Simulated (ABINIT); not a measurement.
# C: dielectric calculation (part 1 of 3)

- system: C (P6₃/mmc, 4 atoms in the cell)
- method: Kohn-Sham DFT of a periodic cell, LDA, PseudoDojo NC SR LDA v0.4.1 standard, no spin polarisation (ABINIT 10.8.3)

The structure derives from an entry of the Crystallography Open Database.

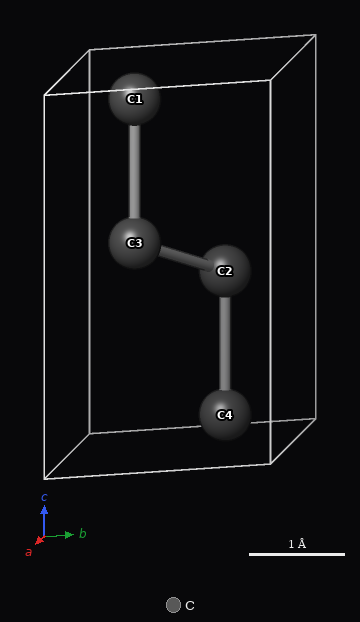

Figure 1. The input geometry (ball-and-stick view of the cell of the calculation, seen slightly off an axis; atoms are numbered from 1 in the order of the input). Near neighbours in the crystal (not all of them lie inside the picture): C has 4 C at 1.54 Å.

Input file
```
# Datasets
ndtset 3

# Pseudopotentials
pp_dirpath "./"
pseudos "C.upf"

# Structure
acell 3*1.0 Angstrom
rprim
     2.5221000000     0.0000000000     0.0000000000
    -1.2610500000     2.1842026709     0.0000000000
     0.0000000000     0.0000000000     4.1186000000
ntypat 1
znucl 6
natom 4
typat 1 1 1 1
xred
            2/3            1/3   0.9375000000
            1/3            2/3   0.4375000000
            2/3            1/3   0.5625000000
            1/3            2/3   0.0625000000

# Plane-wave basis
ecut 31.0

# k points
ngkpt 8 8 4
nshiftk 1
shiftk 0.0 0.0 0.5

# Exchange and correlation
ixc 7

# Bands and occupations
nband 8
occopt 1

# SCF cycle
nstep 80
diemac 6.0

# Output
prteig 0
prtebands 0
prtwf 0
prtden 0
prtpot 0

# Dataset 1: ground state
kptopt1 1
tolvrs1 1.0e-15
prtwf1 1

# Dataset 2: derivatives of the wave functions by k
iscf2 -3
rfelfd2 2
rfdir2 1 1 1
getwfk2 1
kptopt2 2
nqpt2 1
qpt2 0.0 0.0 0.0
tolwfr2 1.0e-18
prtwf2 1

# Dataset 3: response at q = 0 to electric field
rfelfd3 3
rfdir3 1 1 1
getwfk3 1
getddk3 2
kptopt3 2
nqpt3 1
qpt3 0.0 0.0 0.0
tolvrs3 1.0e-8
```

File mrgddb.in
```
merged_DDB
C
2
runo_DS1_DDB
runo_DS3_DDB
```

File anaddb.abi
```
ddb_filepath "merged_DDB"
output_file "anaddb.abo"
outdata_prefix "ana"
asr 2
chneut 1
dipdip 1
dieflag 2
enunit 0
```

Hardware: 1 thread of Intel Xeon @ 2.50GHz (Skylake/Cascade Lake), 189 GiB of memory available, shared host.

Launch command:
```bash
abinit run.abi > log 2>&1
mrgddb < mrgddb.in > mrgddb.log 2>&1
anaddb anaddb.abi > anaddb.log 2>&1
```

The program's output
```
.Version 10.8.3 of ABINIT
 DATASET    1 : space group P6_3/m m c (#194); Bravais hP (primitive hexag.)
================================================================================
 Values of the parameters that define the memory need for DATASET  1.
     intxc =       0    ionmov =       0      iscf =       7    lmnmax =       4
     lnmax =       4     mgfft =      40  mpssoang =       2    mqgrid =    3001
     natom =       4  nloc_mem =       1    nspden =       1   nspinor =       1
    nsppol =       1      nsym =      24    n1xccc =    2501    ntypat =       1
    occopt =       1   xclevel =       1
       mpw =        1277          nfft =       23040          nkpt =          20
================================================================================
================================================================================

 DATASET    2 : space group P6_3/m m c (#194); Bravais hP (primitive hexag.)
================================================================================
 Values of the parameters that define the memory need for DATASET  2 (RF).
     intxc =       0      iscf =      -3    lmnmax =       4     lnmax =       4
     mgfft =      40  mpssoang =       2    mqgrid =    3001     natom =       4
  nloc_mem =       1    nspden =       1   nspinor =       1    nsppol =       1
      nsym =      24    n1xccc =    2501    ntypat =       1    occopt =       1
   xclevel =       1
      nfft =       23040          nkpt =         128
================================================================================
================================================================================

 DATASET    3 : space group P6_3/m m c (#194); Bravais hP (primitive hexag.)
================================================================================
 Values of the parameters that define the memory need for DATASET  3 (RF).
     intxc =       0      iscf =       7    lmnmax =       4     lnmax =       4
     mgfft =      40  mpssoang =       2    mqgrid =    3001     natom =       4
  nloc_mem =       1    nspden =       1   nspinor =       1    nsppol =       1
      nsym =      24    n1xccc =    2501    ntypat =       1    occopt =       1
   xclevel =       1
      nfft =       23040          nkpt =         128
================================================================================
================================================================================

--------------------------------------------------------------------------------
------------- Echo of variables that govern the present computation ------------
--------------------------------------------------------------------------------
 -outvars: echo values of preprocessed input variables --------
            acell      1.8897261259E+00  1.8897261259E+00  1.8897261259E+00 Bohr
              amu      1.20110000E+01
           diemac      6.00000000E+00
             ecut      3.10000000E+01 Hartree
           getddk1          0
           getddk2          0
           getddk3          2
           getwfk1          0
           getwfk2          1
           getwfk3          1
             iscf1          7
             iscf2         -3
             iscf3          7
              ixc           7
           jdtset        1    2    3
                       outvar_i_n : Printing only first  50 k-points.
           kptopt1          1
           kptopt2          2
           kptopt3          2
         kptrlatt        8    0    0      0    8    0      0    0    4
          kptrlen      3.11321041E+01
            natom           4
            nband1          8
            nband2          8
            nband3          8
           ndtset           3
            ngfft          24      24      40
             nkpt1         20
             nkpt2        128
             nkpt3        128
             nqpt1          0
             nqpt2          1
             nqpt3          1
            nstep          80
             nsym          24
           ntypat           1
        optdriver1          0
        optdriver2          1
        optdriver3          1
           prtden           0
        prtebands           0
           prteig           0
            prtwf1          1
            prtwf2          1
            prtwf3          0
           rfelfd1          0
           rfelfd2          2
           rfelfd3          3
            rprim      2.5221000000E+00  0.0000000000E+00  0.0000000000E+00
                      -1.2610500000E+00  2.1842026709E+00  0.0000000000E+00
                       0.0000000000E+00  0.0000000000E+00  4.1186000000E+00
           shiftk      0.00000000E+00  0.00000000E+00  5.00000000E-01
          spgroup         194
           tolvrs1     1.00000000E-15
           tolvrs2     0.00000000E+00
           tolvrs3     1.00000000E-08
           tolwfr1     0.00000000E+00
           tolwfr2     1.00000000E-18
           tolwfr3     0.00000000E+00
            typat      1  1  1  1
                       outvars : Printing only first  50 k-points.
           xangst      1.2610500000E+00  7.2806755697E-01  3.8611875000E+00
                      -1.6416916949E-16  1.4561351139E+00  1.8018875000E+00
                       1.2610500000E+00  7.2806755697E-01  2.3167125000E+00
                      -1.6416916949E-16  1.4561351139E+00  2.5741250000E-01
            xcart      2.3830391311E+00  1.3758482838E+00  7.2965868958E+00
                      -3.1023476866E-16  2.7516965677E+00  3.4050738847E+00
                       2.3830391311E+00  1.3758482838E+00  4.3779521375E+00
                      -3.1023476866E-16  2.7516965677E+00  4.8643912639E-01
             xred      6.6666666667E-01  3.3333333333E-01  9.3750000000E-01
                       3.3333333333E-01  6.6666666667E-01  4.3750000000E-01
                       6.6666666667E-01  3.3333333333E-01  5.6250000000E-01
                       3.3333333333E-01  6.6666666667E-01  6.2500000000E-02
            znucl        6.00000

================================================================================

 chkinp: Checking input parameters for consistency, jdtset=   1.

 chkinp: Checking input parameters for consistency, jdtset=   2.

 chkinp: Checking input parameters for consistency, jdtset=   3.

================================================================================
== DATASET  1 ==================================================================

--- !DatasetInfo
iteration_state: {dtset: 1, }
dimensions: {natom: 4, nkpt: 20, mband: 8, nsppol: 1, nspinor: 1, nspden: 1, mpw: 1277, }
cutoff_energies: {ecut:  31.0, pawecutdg:  -1.0, }
electrons: {nelect:   1.60000000E+01, charge:   0.00000000E+00, occopt:   1.00000000E+00, tsmear:   1.00000000E-02, }
meta: {optdriver: 0, ionmov: 0, optcell: 0, iscf: 7, paral_kgb: 0, }
...

 Exchange-correlation functional for the present dataset will be:
  LDA: Perdew-Wang 92 LSD fit to Ceperley-Alder data - ixc=7
  J.P.Perdew and Y.Wang, PRB 45, 13244 (1992)

 Real(R)+Recip(G) space primitive vectors, cartesian coordinates (Bohr,Bohr^-1):
 R(1)=  4.7660783  0.0000000  0.0000000  G(1)=  0.2098161  0.1211374  0.0000000
 R(2)= -2.3830391  4.1275449  0.0000000  G(2)=  0.0000000  0.2422748  0.0000000
 R(3)=  0.0000000  0.0000000  7.7830260  G(3)=  0.0000000  0.0000000  0.1284847
 Unit cell volume ucvol=  1.5310926E+02 bohr^3
 Angles (23,13,12)=  9.00000000E+01  9.00000000E+01  1.20000000E+02 degrees

 getcut: wavevector=  0.0000  0.0000  0.0000  ngfft=  24  24  40
         ecut(hartree)=     31.000   => boxcut(ratio)=   2.00911

--- Pseudopotential description ------------------------------------------------
- pspini: atom type   1  psp file is ./C.upf
   6.00000   4.00000  180309                  znucl, zion, pspdat
12 -1012 1 -1 1234                            pspcod,pspxc,lmax,lloc,mmax
     nproj     2     2

   2.78465922E+02                                ecore*ucvol(ha*bohr**3)
--------------------------------------------------------------------------------

================================================================================

--- !BeginCycle
iteration_state: {dtset: 1, }
solver: {iscf: 7, nstep: 80, nline: 4, wfoptalg: 0, }
tolerances: {tolvrs: 1.00E-15, }
...

     iter   Etot(hartree)      deltaE(h)  residm     vres2
 ETOT  1  -24.088822978417    -2.409E+01 9.171E-02 6.496E+01
 ETOT  2  -24.117901698069    -2.908E-02 7.003E-05 5.436E-01
 ETOT  3  -24.118083238764    -1.815E-04 1.087E-05 5.771E-03
 ETOT  4  -24.118084224006    -9.852E-07 1.956E-07 1.489E-05
 ETOT  5  -24.118084228258    -4.252E-09 1.532E-08 1.762E-08
 ETOT  6  -24.118084228369    -1.110E-10 5.301E-10 3.027E-10
 ETOT  7  -24.118084228374    -4.910E-12 4.130E-11 1.137E-12
 ETOT  8  -24.118084228374    -1.457E-13 1.443E-12 1.306E-14
 ETOT  9  -24.118084228374     2.238E-13 1.108E-13 2.458E-16

 At SCF step    9       vres2   =  2.46E-16 < tolvrs=  1.00E-15 =>converged.

 Cartesian components of stress tensor (hartree/bohr^3)
  sigma(1 1)=  8.32035664E-04  sigma(3 2)=  0.00000000E+00
  sigma(2 2)=  8.32035664E-04  sigma(3 1)=  0.00000000E+00
  sigma(3 3)= -2.64326451E-05  sigma(2 1)=  0.00000000E+00

--- !ResultsGS
iteration_state: {dtset: 1, }
comment   : Summary of ground state results
lattice_vectors:
- [  4.7660783,   0.0000000,   0.0000000, ]
- [ -2.3830391,   4.1275449,   0.0000000, ]
- [  0.0000000,   0.0000000,   7.7830260, ]
lattice_lengths: [   4.76608,    4.76608,    7.78303, ]
lattice_angles: [ 90.000,  90.000, 120.000, ] # degrees, (23, 13, 12)
lattice_volume:   1.5310926E+02
convergence: {deltae:  2.238E-13, res2:  2.458E-16, residm:  1.108E-13, diffor: null, }
etotal    :  -2.41180842E+01
entropy   :   0.00000000E+00
fermie    :   3.72328618E-01
cartesian_stress_tensor: # hartree/bohr^3
- [  8.32035664E-04,   0.00000000E+00,   0.00000000E+00, ]
- [  0.00000000E+00,   8.32035664E-04,   0.00000000E+00, ]
- [  0.00000000E+00,   0.00000000E+00,  -2.64326451E-05, ]
pressure_GPa:  -1.6060E+01
xred      :
- [  6.6667E-01,   3.3333E-01,   9.3750E-01,  C]
- [  3.3333E-01,   6.6667E-01,   4.3750E-01,  C]
- [  6.6667E-01,   3.3333E-01,   5.6250E-01,  C]
- [  3.3333E-01,   6.6667E-01,   6.2500E-02,  C]
cartesian_forces: # hartree/bohr
- [ -2.82480173E-29,  -1.63090004E-29,  -8.16265309E-04, ]
- [ -8.47440519E-29,  -4.89270012E-29,  -8.16265309E-04, ]
- [  8.47440519E-29,  -8.15450019E-29,   8.16265309E-04, ]
- [  2.82480173E-29,   1.46781003E-28,   8.16265309E-04, ]
force_length_stats: {min:   8.16265309E-04, max:   8.16265309E-04, mean:   8.16265309E-04, }
...

 Integrated electronic density in atomic spheres:
 ------------------------------------------------
 Atom  Sphere_radius  Integrated_density
    1        2.00000          4.64964449
    2        2.00000          4.64964449
    3        2.00000          4.64964449
    4        2.00000          4.64964449
================================================================================

 ----iterations are completed or convergence reached----

 Mean square residual over all n,k,spin=   79.798E-17; max=  11.076E-14
 reduced coordinates (array xred) for    4 atoms
       0.666666666667      0.333333333333      0.937500000000
       0.333333333333      0.666666666667      0.437500000000
       0.666666666667      0.333333333333      0.562500000000
       0.333333333333      0.666666666667      0.062500000000
 rms dE/dt=  3.6679E-03; max dE/dt=  6.3530E-03; dE/dt below (all hartree)
    1       0.000000000000      0.000000000000      0.006353014139
    2       0.000000000000      0.000000000000      0.006353014139
    3      -0.000000000000      0.000000000000     -0.006353014139
    4      -0.000000000000     -0.000000000000     -0.006353014139

 cartesian coordinates (angstrom) at end:
    1      1.26105000000000     0.72806755696667     3.86118750000000
    2     -0.00000000000000     1.45613511393333     1.80188750000000
    3      1.26105000000000     0.72806755696667     2.31671250000000
    4     -0.00000000000000     1.45613511393333     0.25741250000000

 cartesian forces (hartree/bohr) at end:
    1     -0.00000000000000    -0.00000000000000    -0.00081626530879
    2     -0.00000000000000    -0.00000000000000    -0.00081626530879
    3      0.00000000000000    -0.00000000000000     0.00081626530879
    4      0.00000000000000     0.00000000000000     0.00081626530879
 frms,max,avg= 4.7127100E-04 8.1626531E-04   0.000E+00  0.000E+00  0.000E+00 h/b

 cartesian forces (eV/Angstrom) at end:
    1     -0.00000000000000    -0.00000000000000    -0.04197404981543
    2     -0.00000000000000    -0.00000000000000    -0.04197404981543
    3      0.00000000000000    -0.00000000000000     0.04197404981543
    4      0.00000000000000     0.00000000000000     0.04197404981543
 frms,max,avg= 2.4233729E-02 4.1974050E-02   0.000E+00  0.000E+00  0.000E+00 e/A
 length scales=  1.889726125908  1.889726125908  1.889726125908 bohr
              =  1.000000000000  1.000000000000  1.000000000000 angstroms
 Fermi (or HOMO) energy (hartree) =   0.37233   Average Vxc (hartree)=  -0.50388
 Eigenvalues (hartree) for nkpt=  20  k points:
 kpt#   1, nband=  8, wtk=  0.00781, kpt=  0.0000  0.0000  0.1250 (reduced coord)
  -0.41261   -0.23055   -0.08670    0.26258    0.26258    0.33945    0.37233    0.37233
 prteigrs : prtvol=0 or 1, do not print more k-points.

--- !EnergyTerms
iteration_state     : {dtset: 1, }
comment             : Components of total free energy in Hartree
kinetic             :  1.70199261383458E+01
hartree             :  1.94777805179806E+00
xc                  : -8.66451615001720E+00
Ewald energy        : -2.55367483014210E+01
psp_core            :  1.81873993083086E+00
local_psp           : -9.42436578414929E+00
non_local_psp       : -1.27889811376090E+00
total_energy        : -2.41180842283737E+01
total_energy_eV     : -6.56286505451380E+02
band_energy         :  6.59085668224794E-01
...

 Cartesian components of stress tensor (hartree/bohr^3)
  sigma(1 1)=  8.32035664E-04  sigma(3 2)=  0.00000000E+00
  sigma(2 2)=  8.32035664E-04  sigma(3 1)=  0.00000000E+00
  sigma(3 3)= -2.64326451E-05  sigma(2 1)=  0.00000000E+00

-Cartesian components of stress tensor (GPa)         [Pressure= -1.6060E+01 GPa]
- sigma(1 1)=  2.44793344E+01  sigma(3 2)=  0.00000000E+00
- sigma(2 2)=  2.44793344E+01  sigma(3 1)=  0.00000000E+00
- sigma(3 3)= -7.77675267E-01  sigma(2 1)=  0.00000000E+00

================================================================================
== DATASET  2 ==================================================================

--- !DatasetInfo
iteration_state: {dtset: 2, }
dimensions: {natom: 4, nkpt: 128, mband: 8, nsppol: 1, nspinor: 1, nspden: 1, mpw: 1277, }
cutoff_energies: {ecut:  31.0, pawecutdg:  -1.0, }
electrons: {nelect:   1.60000000E+01, charge:   0.00000000E+00, occopt:   1.00000000E+00, tsmear:   1.00000000E-02, }
meta: {optdriver: 1, rfelfd: 2, }
...

 mkfilename : getwfk/=0, take file _WFK from output of DATASET   1.

 Exchange-correlation functional for the present dataset will be:
  LDA: Perdew-Wang 92 LSD fit to Ceperley-Alder data - ixc=7
  J.P.Perdew and Y.Wang, PRB 45, 13244 (1992)

 Real(R)+Recip(G) space primitive vectors, cartesian coordinates (Bohr,Bohr^-1):
 R(1)=  4.7660783  0.0000000  0.0000000  G(1)=  0.2098161  0.1211374  0.0000000
 R(2)= -2.3830391  4.1275449  0.0000000  G(2)=  0.0000000  0.2422748  0.0000000
 R(3)=  0.0000000  0.0000000  7.7830260  G(3)=  0.0000000  0.0000000  0.1284847
 Unit cell volume ucvol=  1.5310926E+02 bohr^3
 Angles (23,13,12)=  9.00000000E+01  9.00000000E+01  1.20000000E+02 degrees
 setup1 : take into account q-point for computing boxcut.

 getcut: wavevector=  0.0000  0.0000  0.0000  ngfft=  24  24  40
         ecut(hartree)=     31.000   => boxcut(ratio)=   2.00911
--------------------------------------------------------------------------------

 ==>  initialize data related to q vector <==

 The list of irreducible perturbations for this q vector is:
    1)    idir= 1    ipert=   5
    2)    idir= 2    ipert=   5
    3)    idir= 3    ipert=   5

================================================================================
```
